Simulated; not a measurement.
## C₂H₇FOSi: molecular dynamics (part 1 of 2)

C₂H₇FOSi, computed with UKS BLYP/6-31G*.

The geometry comes from this level: PBE0-D4/def2-TZVP.

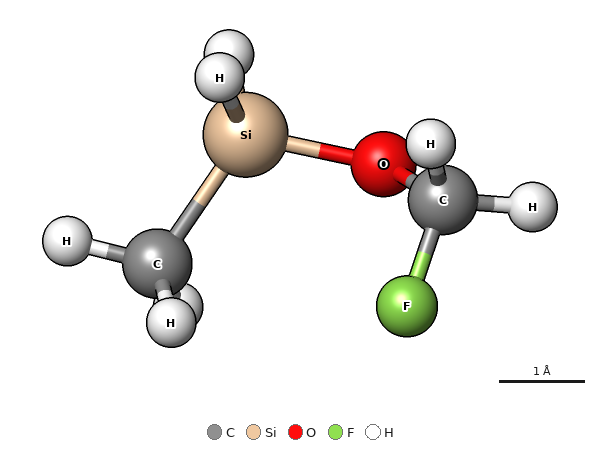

Figure 1. The structure as given in the input (ball-and-stick view, seen at a tilt). Bond lengths as drawn: C–F 1.38 Å, C–H 1.09 to 1.10 Å, C–O 1.37 Å, C–Si 1.86 Å, H–Si 1.48 to 1.49 Å and O–Si 1.67 Å.

### Summary

| quantity | value |
| --- | --- |
| outcome | finished |
| mean temperature over the second half | 440 K |
| trajectory | 50 steps, 25 fs |
| ensemble | nvt_langevin |
| temperature in the input | 700 K |
| time step | 0.5 fs |
| potential energy (last step) | −14827.2474 eV |
| SCF solution under orbital rotations (last step) | stable |
| largest force (length of the vector) (last step) | 4.054 eV/Å |
| dipole moment (last step) | 0.67 D |
| hardware | 4 threads of Intel Xeon @ 2.50GHz, 15 GiB of memory available, shared host |
| wall time | 75 s (CPU time 4.7 min) |
| peak memory | 0.2 GiB |

### Notes

So short a trajectory is not equilibrated. The logged temperature at the start can lie below the typed one, since it is counted over all degrees of freedom. The temperature stays far from the 700 K of the thermostat over the second half: the run isn't equilibrated.

### The input
```yaml
crystal:
  periodic: [false, false, false]
  atoms:
    - {symbol: C, position_ang: [-1.281233, 0.479385, 1.179615]}
    - {symbol: Si, position_ang: [0.368913, -0.320208, 0.895422]}
    - {symbol: O, position_ang: [1.152659, 0.312876, -0.430723]}
    - {symbol: C, position_ang: [0.926680, -0.091914, -1.715425]}
    - {symbol: F, position_ang: [-0.354068, 0.244864, -2.114275]}
    - {symbol: H, position_ang: [-1.170994, 1.557847, 1.313761]}
    - {symbol: H, position_ang: [-1.752246, 0.070002, 2.077620]}
    - {symbol: H, position_ang: [-1.944593, 0.305482, 0.330015]}
    - {symbol: H, position_ang: [0.213552, -1.786354, 0.670783]}
    - {symbol: H, position_ang: [1.289200, -0.075084, 2.032115]}
    - {symbol: H, position_ang: [1.008317, -1.180824, -1.825780]}
    - {symbol: H, position_ang: [1.620814, 0.428831, -2.379229]}
basis:
  gaussian: {orbitals: "6-31G*"}
magnetization: {spin_polarized: true, initial_magnetization: 0}
hamiltonian: {xc: {name: BLYP}}
md: {timestep: 0.5 fs, n_steps: 50, ensemble: nvt_langevin, temperature: 700, initial_velocities: maxwell_boltzmann, friction: 0.01, seed: 725}
```

Launch command:
```bash
dft run in.yaml --threads 4 --pin off --events-out ev --progress --plain --max-ram 10444MiB
```

### What the program printed
```
Functional definition: BLYP
  name "BLYP"
  cite "Becke, Phys. Rev. A 38, 3098 (1988) doi:10.1103/PhysRevA.38.3098"
  cite "Lee, Yang & Parr, Phys. Rev. B 37, 785 (1988) doi:10.1103/PhysRevB.37.785"
  parameter beta = 0.0042
  parameter a = 0.04918
  parameter b = 0.132
  parameter c = 0.2533
  parameter d = 0.349
  exchange = b88_x(beta = beta)
  correlation = lyp_c(a = a, b = b, c = c, d = d)
1115 factors; their error is unknown
mean field evaluation 1: about -14817.5315 eV, gradient 5.0e1 eV
mean field evaluation 2: about -14797.3629 eV, gradient 8.4e1 eV
mean field evaluation 4: about -14827.6678 eV, gradient 5.7e0 eV
mean field evaluation 8: about -14827.7179 eV, gradient 1.8e-1 eV
mean field evaluation 16: about -14827.7181 eV, gradient 6.2e-5 eV
mean field -14827.71805597 eV, -544.9085879685 hartree, gradient 6.2e-5 eV, S^2 0.000000; 0 other end points of the search recorded, 0 dependent functions left out
the calculation of the forces begins
reference -14827.71835821 eV, -544.9085990757 hartree; 25, 25 occupied and 68, 68 virtual orbitals, 1115 factors
md step     0: t =     0.00 fs  T =   641.7 K  F+E_penalty+E_count = -14827.71805597 eV  E_kin = 0.995302 eV  (29 SCF iters)
these checks for a lower state are left out or cut short: starts, cluster_reference, orbital_swaps, neighbouring_geometries, increment
1115 factors; their error is unknown
mean field -14827.67847650 eV, -544.9071334500 hartree, gradient 1.6e-5 eV, S^2 0.000000; 0 other end points of the search recorded, 0 dependent functions left out
the calculation of the forces begins
reference -14827.67877865 eV, -544.9071445539 hartree; 25, 25 occupied and 68, 68 virtual orbitals, 1115 factors
md step     1: t =     0.50 fs  T =   591.2 K  F+E_penalty+E_count = -14827.67847650 eV  E_kin = 0.917034 eV  (31 SCF iters)
[... from here on the SCF iterations and repeated set-up lines of each step are left out, up to the last step ...]
md step     2: t =     1.00 fs  T =   541.3 K  F+E_penalty+E_count = -14827.59301130 eV  E_kin = 0.839686 eV  (31 SCF iters)
md step     3: t =     1.50 fs  T =   465.1 K  F+E_penalty+E_count = -14827.48159805 eV  E_kin = 0.721362 eV  (31 SCF iters)
md step     4: t =     2.00 fs  T =   379.5 K  F+E_penalty+E_count = -14827.37496796 eV  E_kin = 0.588666 eV  (32 SCF iters)
md step     5: t =     2.50 fs  T =   313.9 K  F+E_penalty+E_count = -14827.29585644 eV  E_kin = 0.486907 eV  (32 SCF iters)
md step     6: t =     3.00 fs  T =   294.2 K  F+E_penalty+E_count = -14827.25015246 eV  E_kin = 0.456373 eV  (32 SCF iters)
md step     7: t =     3.50 fs  T =   278.4 K  F+E_penalty+E_count = -14827.23737567 eV  E_kin = 0.431843 eV  (32 SCF iters)
md step     8: t =     4.00 fs  T =   306.9 K  F+E_penalty+E_count = -14827.24579001 eV  E_kin = 0.476021 eV  (32 SCF iters)
md step     9: t =     4.50 fs  T =   319.0 K  F+E_penalty+E_count = -14827.26169520 eV  E_kin = 0.494733 eV  (32 SCF iters)
md step    10: t =     5.00 fs  T =   353.9 K  F+E_penalty+E_count = -14827.28044101 eV  E_kin = 0.548942 eV  (32 SCF iters)
md step    11: t =     5.50 fs  T =   355.8 K  F+E_penalty+E_count = -14827.29683891 eV  E_kin = 0.551915 eV  (32 SCF iters)
md step    12: t =     6.00 fs  T =   359.0 K  F+E_penalty+E_count = -14827.30415931 eV  E_kin = 0.556849 eV  (32 SCF iters)
md step    13: t =     6.50 fs  T =   347.8 K  F+E_penalty+E_count = -14827.30291919 eV  E_kin = 0.539440 eV  (32 SCF iters)
md step    14: t =     7.00 fs  T =   359.8 K  F+E_penalty+E_count = -14827.29446340 eV  E_kin = 0.558166 eV  (31 SCF iters)
md step    15: t =     7.50 fs  T =   371.2 K  F+E_penalty+E_count = -14827.27557005 eV  E_kin = 0.575775 eV  (31 SCF iters)
md step    16: t =     8.00 fs  T =   353.0 K  F+E_penalty+E_count = -14827.25089867 eV  E_kin = 0.547611 eV  (31 SCF iters)
md step    17: t =     8.50 fs  T =   335.1 K  F+E_penalty+E_count = -14827.23729434 eV  E_kin = 0.519741 eV  (32 SCF iters)
md step    18: t =     9.00 fs  T =   372.4 K  F+E_penalty+E_count = -14827.25334898 eV  E_kin = 0.577708 eV  (31 SCF iters)
md step    19: t =     9.50 fs  T =   389.7 K  F+E_penalty+E_count = -14827.29597258 eV  E_kin = 0.604504 eV  (32 SCF iters)
md step    20: t =    10.00 fs  T =   386.9 K  F+E_penalty+E_count = -14827.35295441 eV  E_kin = 0.600171 eV  (32 SCF iters)
md step    21: t =    10.50 fs  T =   408.6 K  F+E_penalty+E_count = -14827.40318941 eV  E_kin = 0.633805 eV  (32 SCF iters)
md step    22: t =    11.00 fs  T =   429.7 K  F+E_penalty+E_count = -14827.43102466 eV  E_kin = 0.666532 eV  (32 SCF iters)
md step    23: t =    11.50 fs  T =   413.2 K  F+E_penalty+E_count = -14827.43007693 eV  E_kin = 0.640880 eV  (32 SCF iters)
md step    24: t =    12.00 fs  T =   405.3 K  F+E_penalty+E_count = -14827.40493398 eV  E_kin = 0.628624 eV  (32 SCF iters)
md step    25: t =    12.50 fs  T =   382.5 K  F+E_penalty+E_count = -14827.37001135 eV  E_kin = 0.593336 eV  (32 SCF iters)
md step    26: t =    13.00 fs  T =   370.0 K  F+E_penalty+E_count = -14827.33652219 eV  E_kin = 0.573913 eV  (32 SCF iters)
md step    27: t =    13.50 fs  T =   343.6 K  F+E_penalty+E_count = -14827.31020603 eV  E_kin = 0.533030 eV  (32 SCF iters)
md step    28: t =    14.00 fs  T =   358.4 K  F+E_penalty+E_count = -14827.29546103 eV  E_kin = 0.555916 eV  (32 SCF iters)
md step    29: t =    14.50 fs  T =   391.4 K  F+E_penalty+E_count = -14827.29271672 eV  E_kin = 0.607061 eV  (33 SCF iters)
md step    30: t =    15.00 fs  T =   438.2 K  F+E_penalty+E_count = -14827.30005403 eV  E_kin = 0.679662 eV  (32 SCF iters)
md step    31: t =    15.50 fs  T =   445.6 K  F+E_penalty+E_count = -14827.30962545 eV  E_kin = 0.691139 eV  (32 SCF iters)
md step    32: t =    16.00 fs  T =   420.4 K  F+E_penalty+E_count = -14827.31472805 eV  E_kin = 0.652081 eV  (31 SCF iters)
md step    33: t =    16.50 fs  T =   407.8 K  F+E_penalty+E_count = -14827.31842451 eV  E_kin = 0.632475 eV  (31 SCF iters)
md step    34: t =    17.00 fs  T =   441.3 K  F+E_penalty+E_count = -14827.32031697 eV  E_kin = 0.684574 eV  (31 SCF iters)
md step    35: t =    17.50 fs  T =   450.5 K  F+E_penalty+E_count = -14827.31258424 eV  E_kin = 0.698715 eV  (31 SCF iters)
md step    36: t =    18.00 fs  T =   454.3 K  F+E_penalty+E_count = -14827.29864089 eV  E_kin = 0.704725 eV  (32 SCF iters)
md step    37: t =    18.50 fs  T =   436.3 K  F+E_penalty+E_count = -14827.27454536 eV  E_kin = 0.676808 eV  (32 SCF iters)
md step    38: t =    19.00 fs  T =   414.8 K  F+E_penalty+E_count = -14827.24138487 eV  E_kin = 0.643406 eV  (31 SCF iters)
md step    39: t =    19.50 fs  T =   391.1 K  F+E_penalty+E_count = -14827.21061512 eV  E_kin = 0.606683 eV  (31 SCF iters)
md step    40: t =    20.00 fs  T =   384.9 K  F+E_penalty+E_count = -14827.20559338 eV  E_kin = 0.597035 eV  (32 SCF iters)
md step    41: t =    20.50 fs  T =   408.0 K  F+E_penalty+E_count = -14827.24494642 eV  E_kin = 0.632907 eV  (32 SCF iters)
md step    42: t =    21.00 fs  T =   422.0 K  F+E_penalty+E_count = -14827.32278353 eV  E_kin = 0.654610 eV  (32 SCF iters)
md step    43: t =    21.50 fs  T =   509.0 K  F+E_penalty+E_count = -14827.41709669 eV  E_kin = 0.789518 eV  (32 SCF iters)
md step    44: t =    22.00 fs  T =   575.3 K  F+E_penalty+E_count = -14827.49662003 eV  E_kin = 0.892388 eV  (32 SCF iters)
md step    45: t =    22.50 fs  T =   597.5 K  F+E_penalty+E_count = -14827.53133605 eV  E_kin = 0.926731 eV  (31 SCF iters)
md step    46: t =    23.00 fs  T =   575.0 K  F+E_penalty+E_count = -14827.51046932 eV  E_kin = 0.891964 eV  (31 SCF iters)
md step    47: t =    23.50 fs  T =   530.6 K  F+E_penalty+E_count = -14827.44827103 eV  E_kin = 0.823069 eV  (31 SCF iters)
md step    48: t =    24.00 fs  T =   462.9 K  F+E_penalty+E_count = -14827.37058135 eV  E_kin = 0.718065 eV  (31 SCF iters)
md step    49: t =    24.50 fs  T =   423.6 K  F+E_penalty+E_count = -14827.29993439 eV  E_kin = 0.656991 eV  (31 SCF iters)
these checks for a lower state are left out or cut short: starts, cluster_reference, orbital_swaps, neighbouring_geometries, increment
1115 factors; their error is unknown
mean field -14827.24708712 eV, -544.8912801825 hartree, gradient 2.2e-5 eV, S^2 0.000000; 0 other end points of the search recorded, 0 dependent functions left out
the calculation of the forces begins
reference -14827.24739361 eV, -544.8912914459 hartree; 25, 25 occupied and 68, 68 virtual orbitals, 1115 factors
1115 factors; their error is unknown
mean field evaluation 416: about -14827.3337 eV, gradient 1.3e-1 eV
mean field -14827.24708712 eV, -544.8912801825 hartree, gradient 2.2e-5 eV, S^2 0.000000; 1 other end points of the search recorded, 0 dependent functions left out
the calculation of the forces begins
reference -14827.24739361 eV, -544.8912914459 hartree; 25, 25 occupied and 68, 68 virtual orbitals, 1115 factors
md step    50: t =    25.00 fs  T =   392.5 K  F+E_penalty+E_count = -14827.24708712 eV  E_kin = 0.608871 eV  (32 SCF iters)
```

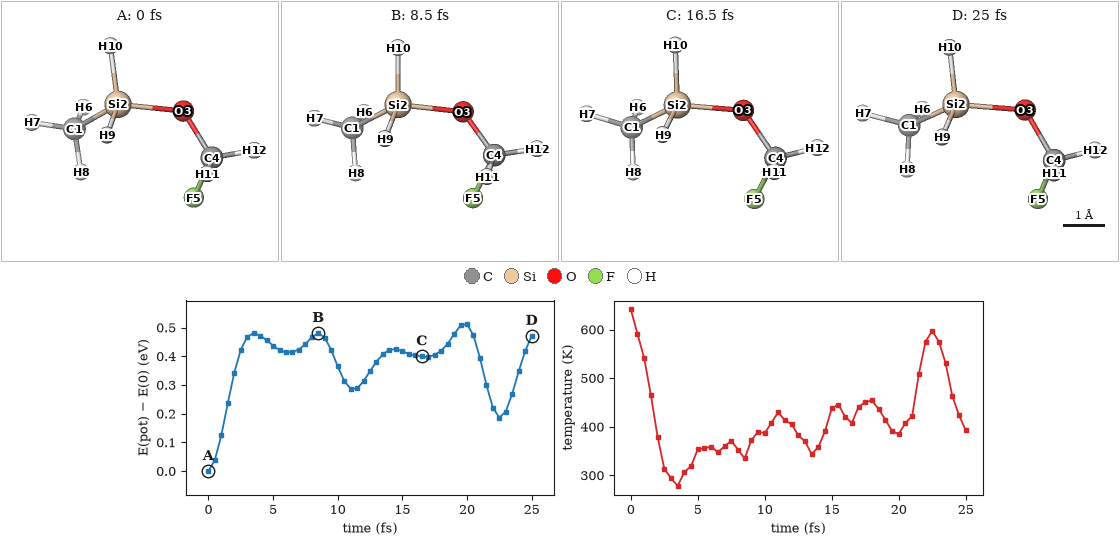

Figure 2. Frames of the molecular dynamics (ball-and-stick, seen at a tilt) above the curves, on which the letters mark them. The trajectory kept here has 51 frames over 25 fs. The temperature starts at 642 K, ranges from 278 to 642 K and averages 440 K over the second half. The potential energy ends 0.471 eV above its first value. After an unweighted best fit of the last frame on the first, the root-mean-square displacement is 0.16 Å, and H8 has moved furthest (0.27 Å).

```
Total energy: -14827.24739361 eV, -544.8912914459 hartree
Atom 0 at    -1.379725     0.611016     1.252629 Å, force    -1.707663    -0.489411     1.869062 eV/Å
Atom 1 at     0.220870    -0.258494     0.927808 Å, force     0.527615    -1.243939    -1.324449 eV/Å
Atom 2 at     1.181517     0.298760    -0.421679 Å, force    -1.111210    -0.694636     0.206411 eV/Å
Atom 3 at     0.931067    -0.136227    -1.779654 Å, force     2.356767     2.938409     1.498358 eV/Å
Atom 4 at    -0.253921     0.248823    -2.243148 Å, force    -2.633955     0.271301    -0.488650 eV/Å
Atom 5 at    -1.258041     1.694736     1.203262 Å, force    -0.039930     0.382773     0.296210 eV/Å
Atom 6 at    -1.889497     0.291713     2.308434 Å, force     1.368165     0.763430    -1.989845 eV/Å
Atom 7 at    -2.156541     0.354915     0.526531 Å, force    -0.102612    -0.099804    -0.378164 eV/Å
Atom 8 at    -0.070177    -1.778294     0.745706 Å, force     0.170044     0.751005     0.014839 eV/Å
Atom 9 at     1.123215    -0.095670     2.051596 Å, force     0.528223     0.151763     0.625961 eV/Å
Atom 10 at     1.083511    -1.155518    -1.892563 Å, force     0.056324    -2.643169    -0.101342 eV/Å
Atom 11 at     1.661371     0.437349    -2.356397 Å, force     0.588232    -0.087721    -0.228390 eV/Å
Dipole moment:    -0.116448    -0.077921    -0.001256 e Å
```

### Trajectory as extended XYZ (Å, eV, eV/Å), 18 of the 51 frames kept, from step=0 to step=50
```
12
Properties=species:S:1:pos:R:3:forces:R:3 step=0 time_fs=0.0 energy=-14827.71806 temperature=641.7
C    -1.2812    0.4794    1.1796   -0.1245   0.0229   0.0705
Si    0.3689   -0.3202    0.8954   -0.0842  -0.3679   0.4672
O     1.1527    0.3129   -0.4307    0.8316   0.6433   0.2815
C     0.9267   -0.0919   -1.7154    0.2137  -0.2683  -0.4980
F    -0.3541    0.2449   -2.1143   -0.9833   0.2137  -0.3333
H    -1.1710    1.5578    1.3138   -0.0052   0.3431   0.0464
H    -1.7522    0.0700    2.0776   -0.1954  -0.1014   0.2899
H    -1.9446    0.3055    0.3300   -0.2213  -0.0242  -0.2489
H     0.2136   -1.7864    0.6708   -0.0246  -0.2342   0.0067
H     1.2892   -0.0751    2.0321    0.1204   0.0158   0.1714
H     1.0083   -1.1808   -1.8258    0.1425  -0.3818  -0.0513
H     1.6208    0.4288   -2.3792    0.3304   0.1392  -0.2020
12
Properties=species:S:1:pos:R:3:forces:R:3 step=3 time_fs=1.5 energy=-14827.48160 temperature=465.1
C    -1.2842    0.4903    1.1819   -0.4659  -1.3650   1.3492
Si    0.3606   -0.3198    0.8930    0.4928   0.3649   1.0556
O     1.1488    0.3033   -0.4343    1.1008   0.9601   0.9543
C     0.9506   -0.0903   -1.7007   -0.3313   1.6265  -1.4421
F    -0.3501    0.2424   -2.1144   -0.6763   0.3990  -0.3223
H    -1.1989    1.5557    1.2449    0.0732   1.0465   0.5496
H    -1.7558    0.0088    2.1175    0.4471   0.8954  -0.9515
H    -1.9498    0.3130    0.3555   -0.5496  -0.3662  -0.7160
H     0.2029   -1.7503    0.6659   -0.1175  -0.8643  -0.0527
H     1.3405   -0.0747    2.0422   -0.4374  -0.1057  -0.3640
H     0.9742   -1.1208   -1.8300    0.4764  -2.6195  -0.1997
H     1.6600    0.4187   -2.3839   -0.0123   0.0282   0.1397
```
